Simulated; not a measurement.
# CdS (Greenockite): band gap by G0W0 on HSE06

Wanted: the fundamental gap of CdS (Greenockite) with a many-body correction, and what it costs.

Program: an electronic-structure code. Level of theory: HSE06, then G0W0 on it, plane waves, PAW. Results are calculated unless marked as measured.

**Experimental background.**

- Gap 2.44 eV: direct optical gap from Tauc plot of (alpha h nu)^2; UV-Vis diffuse reflectance, Tauc plot; powder (hydrothermally grown snowflake-like CdS powder, without cocatalyst) (“Electric double layer-mediated polarization field for optimizing photogenerated carrier dynamics and thermodynamics”, 2023, pmc:10275871).

- Gap 2.5963 ± 0.0002 eV: B gap, Gamma7c-Gamma7v, natural isotopic composition; exciton reflectance; bulk crystal (natural CdS) (quoted in “Isotope dependence of band-gap energy”, 2008, arxiv:0807.2152).

- Gap 2.5809 ± 0.0002 eV: A gap, Gamma7c-Gamma9v, natural isotopic composition; exciton reflectance; bulk crystal (natural CdS) (quoted in “Isotope dependence of band-gap energy”, 2008, arxiv:0807.2152).

This is a report of a sequence of runs, with most program output left out.

In doubt: masses and optical values from hybrid runs of this build are listed as unsure (step 3), which bears on the screening that GW takes from such a start.

### Step 1. Set-up

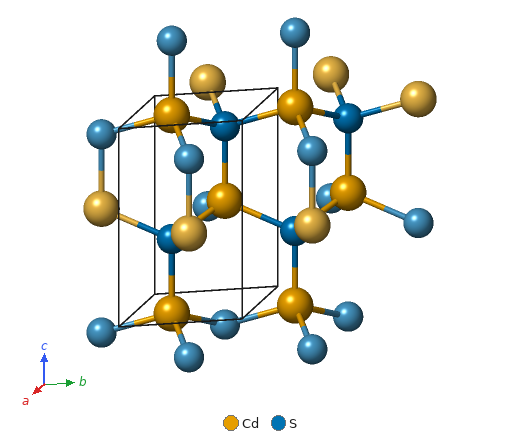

The starting structure, seen slightly off an axis (cadmium orange, sulfur blue). 1×2×1 cells are drawn. Some periodic images of atoms are drawn too.

Structure file:

```cif
data_structure
_symmetry_space_group_name_H-M 'P6_3mc'
_symmetry_Int_Tables_number 186
_cell_length_a 4.1370
_cell_length_b 4.1370
_cell_length_c 6.7144
_cell_angle_alpha 90.000
_cell_angle_beta 90.000
_cell_angle_gamma 120.000
_cell_volume 99.52
loop_
_atom_site_label
_atom_site_type_symbol
_atom_site_symmetry_multiplicity
_atom_site_Wyckoff_symbol
_atom_site_fract_x
_atom_site_fract_y
_atom_site_fract_z
_atom_site_occupancy
Cd1 Cd 2 b 0.66667 0.33333 0.00000 1
S1 S 2 b 0.66667 0.33333 0.37500 1
```

The cell and positions come from the Crystallography Open Database and are kept as given unless a step says otherwise. The default PAW set here is soft_2. Its files were made with PBE.

### Step 2. HSE06 levels on the mesh and at the corners of the zone

HSE06 mixes in a quarter of exact exchange at short range. Exchange couples all pairs of k points, which makes a full band path dear, so levels are read on the mesh and at chosen points.

This step: DFT, HSE06, plane waves, PAW.

input.yaml

```yaml
crystal:
  lattice:
    - [4.137, 0.0, 0.0]
    - [-2.0685, 3.5827470955, 0.0]
    - [0.0, 0.0, 6.7144]
  atoms:
    - { symbol: Cd, position: [0.6666666667, 0.3333333333, 0.0] }
    - { symbol: Cd, position: [0.3333333333, 0.6666666667, 0.5] }
    - { symbol: S, position: [0.6666666667, 0.3333333333, 0.375] }
    - { symbol: S, position: [0.3333333333, 0.6666666667, 0.875] }
kpoints:
  mp_grid: { grid: [6, 6, 2] }
  band_path:
    path:
      - [0.0, 0.0, 0.0]
      - [0.5, 0.0, 0.0]
      - [0.33333333, 0.33333333, 0.0]
      - [0.0, 0.0, 0.5]
      - [0.5, 0.0, 0.5]
      - [0.33333333, 0.33333333, 0.5]
    npoints: 1
hamiltonian:
  xc: hse06
scf:
  occupations: { method: fixed }
  n_extra_bands: 5
output:
  eigenvalues: true
```

Command:

```console
> dft run input.yaml --threads 3 --pin off --max-ram 92160MiB --backend cuda --events-out ev --progress --plain --runs-dir out --devices 1 --max-vram 13GiB
```

Elapsed: 20 s, on 1 × NVIDIA H100 80GB HBM3 (shared by 6 runs) with 3 threads of AMD EPYC 7R13 (Zen 3), shared host; peak memory 1.3 GiB; 27 s of CPU time.

This step gave:

```
gap                     : 2.245 eV
valence top at          : Γ
conduction bottom at    : Γ
least direct gap        : 2.245 eV
exact-exchange fraction : 0.25
```

The gap is direct, at Γ.

### Step 3. The quasiparticle correction

G0W0 replaces the xc potential by the self-energy, built once from these orbitals. Only a window of levels is corrected, while the sums run over the empty bands that the input names.

This step: G0W0 on HSE06, plane waves, PAW.

input.yaml, the sections that differ from step 2:

```yaml
kpoints:
  mp_grid: { grid: [6, 6, 2] }
scf:
  occupations: { method: fixed }
gw:
  n_empty_bands: 297
  ecut_chi: 120
  qp_bands: [v2, c2]
  qp_kpoints: band_edges
  screening: { model: contour_deformation }
# crystal, hamiltonian: as in step 2
# output: removed
```

Elapsed: 56 s, on 1 × NVIDIA H100 80GB HBM3 (shared by 6 runs) with 3 threads; peak memory 1.8 GiB; 65 s of CPU time.

This step gave:

```yaml
bands_summed: 323
rpa_eps_infinity_on_this_mesh_eigenvalues: 4.568, 4.568, 4.663
plane_waves_in_the_screening_matrix: 311
q_points_in_the_mesh: 72
g0w0_gap_on_the_mesh: 2.566 eV
k_of_the_valence_top: 0, 0, 0
k_of_the_conduction_bottom: 0, 0, 0
starting_gap_on_the_mesh: 2.245 eV
z_at_the_valence_top: 0.7879
z_at_the_conduction_bottom: 0.8247
least_direct_g0w0_gap_on_the_computed_points: 2.566 eV
```

The gap on the mesh goes from 2.24 eV to 2.57 eV, a correction of +0.32 eV. Between the two edge states, bare exchange in place of the xc potential would open the gap by 5.77 eV, and correlation takes back 5.45 eV.

Limits: finite bands, cutoff and mesh; no spin-orbit coupling; coarse k mesh. v1 is the top filled band, c1 the lowest empty one. Levels before and after the correction, in eV, zero at the valence-band top of each column:

```
       conduction bottom  valence top
HSE06               2.24         0.00
 G0W0               2.57         0.00
```

```
         level  occupation  energy (eV)
HSE06  Γ v2-v1           2        0.000
HSE06     Γ c1           0        2.245
HSE06     Γ c2           0        3.891
 G0W0  Γ v2-v1           2        0.000
 G0W0     Γ c1           0        2.566
 G0W0     Γ c2           0        4.319
```

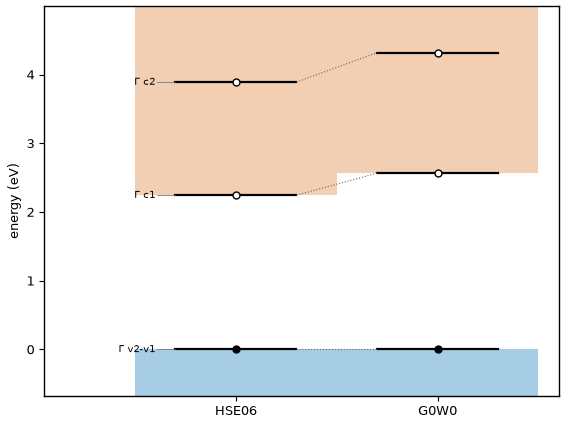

Levels before and after the correction. Shaded: valence and conduction bands. Filled marks are occupied levels, open marks empty ones.

Mean over the mesh in bins of 0.25 1/Å. Static inverse dielectric function, diagonal against length of q+G:

```
length of q+G (Å⁻¹)  static inverse dielectric function, diagonal
               0.29                                         0.257
               0.54                                         0.306
               0.74                                         0.350
               1.01                                         0.425
               1.26                                         0.490
               1.51                                         0.558
               1.75                                         0.618
               2.00                                         0.674
               2.25                                         0.724
               2.50                                         0.765
               2.76                                         0.800
               3.01                                         0.830
               3.26                                         0.856
               3.50                                         0.878
               3.76                                         0.898
               4.01                                         0.915
               4.26                                         0.929
               4.50                                         0.941
               4.75                                         0.952
               5.00                                         0.961
               5.25                                         0.968
               5.50                                         0.974
```

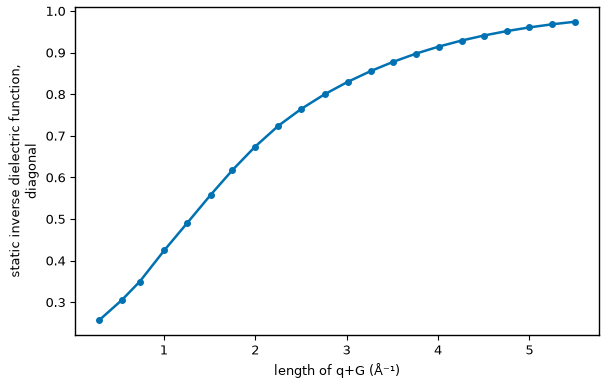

Static inverse dielectric function, diagonal, plotted against length of q+G.

How the two edges are built up, in eV (the quasiparticle level is the starting level plus Σx plus Σc less Vxc):

```
 run               edge  start      Σx     Σc     Vxc     Z    QP
G0W0        valence top   6.22  -20.61   1.92  -18.43  0.79  5.96
G0W0  conduction bottom   8.47   -8.16  -3.53  -11.75  0.82  8.52
```

For a hybrid start, Vxc holds its share of exact exchange.

### Step 4. Outcome

```json
{
 "HSE06 gap": "2.24 eV, direct",
 "G0W0 gap on the mesh": "2.57 eV, from k = Γ to k = Γ",
 "GW settings": "6×6×2 mesh, 297 empty bands, screening to 120 eV",
 "known limits": "not at the basis limit; no spin-orbit coupling; coarse k mesh"
}
```

In words: G0W0 changes the gap by +0.32 eV, from 2.24 eV to 2.57 eV on the mesh: the valence edge shifts by −0.26 eV and the conduction edge by +0.06 eV on the run's own scale. Z is 0.79 and 0.82 at the edges, as usual for well-defined quasiparticles. The GW step took 56 s, about 2.8 times the 20 s of the HSE06 step. Bands and cutoff are finite, so the gap is not at the basis limit. The miss can reach some tenths of an eV and take either sign; the mesh is an error of its own. Against experiment, by G0W0@HSE06: the direct gap of 2.57 eV lies +0.13 eV from the measured 2.44 eV (direct, 2023); the direct gap of 2.57 eV lies −0.03 eV from the measured 2.5963 ± 0.0002 eV (exciton, quoted 2008); the direct gap of 2.57 eV lies −0.02 eV from the measured 2.5809 ± 0.0002 eV (exciton, quoted 2008). An exciton line or allowed optical edge lies below the quasiparticle gap by the binding energy; a forbidden edge can push the onset above it. The calculation has static nuclei and no excitons; a measured gap holds zero-point and thermal motion, which mostly lowers it. The 6×6×2 mesh is coarse for this cell (its supercell is 13 Å along the shortest edge). The RPA ε∞ on it, from the HSE06 start, is 4.57 and 4.66; such meshes misread the long-range screening, most where the gap is narrow. The many-body steps are scalar-relativistic: spin-orbit coupling is not in them.

[Paths, hosts, dates, memory and timing lines, banners, echoed tables and standing remarks are left out of the program output.]

[Logs are printed without paths, hosts, clocks, repeated set-up lines and the standing remarks that a program may print on its own settings, such as how far it seeks lower states.]

[Runs of the session that timed out or met a known fault of the program may be left out.]

[Cells called generated may have been cut or substituted from an entry of the Crystallography Open Database or the Materials Project.]

[Hosts, paths, dates, database ids (printed as entryN), source tags and the programs' standing remarks are cut or masked in the printed files.]
